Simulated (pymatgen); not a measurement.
# Reading strain from powder lines: FeHO₂

FeHO₂, triclinic, space group P1̄ (No. 2), with a = 3.133 Å, b = 3.948 Å, c = 6.741 Å, α = 89.9°, β = 77.4° and γ = 89.7° (computed by DFT). Kinematic patterns for Cu Kα₁ radiation (1.5406 Å), computed for this cell and for copies with all axes scaled by −2.0 % and +0.5 %.

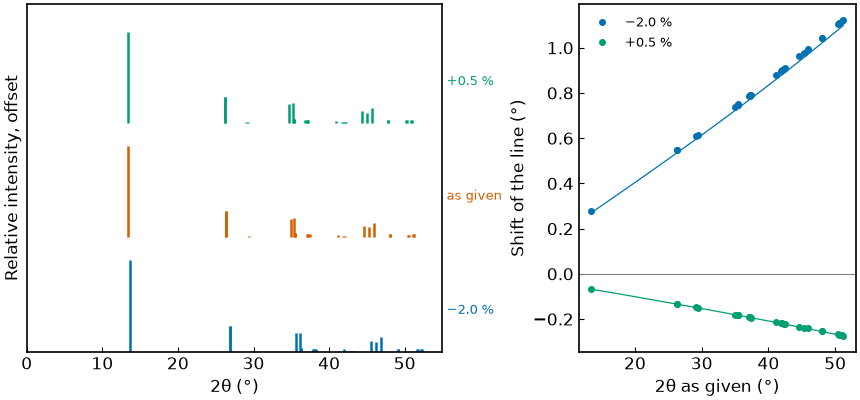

When every axis shrinks by 2.0 %, (001) at 13.45° moves by 0.28° and (11̄3) at 51.21° by 1.12°. Differentiating Bragg's law gives Δ(2θ) = −2 tan θ · Δd/d (the curves on the right), so the same strain shifts lines at high angles most. That's why lattice constants are best taken from them. Whether FeHO₂ takes this structure at room conditions isn't tested here.

What the underlying runs cost (pymatgen, X-ray powder pattern, FeHO2): 3 runs, 2.1 s each, on 1 thread of Arm Neoverse N1, shared host.
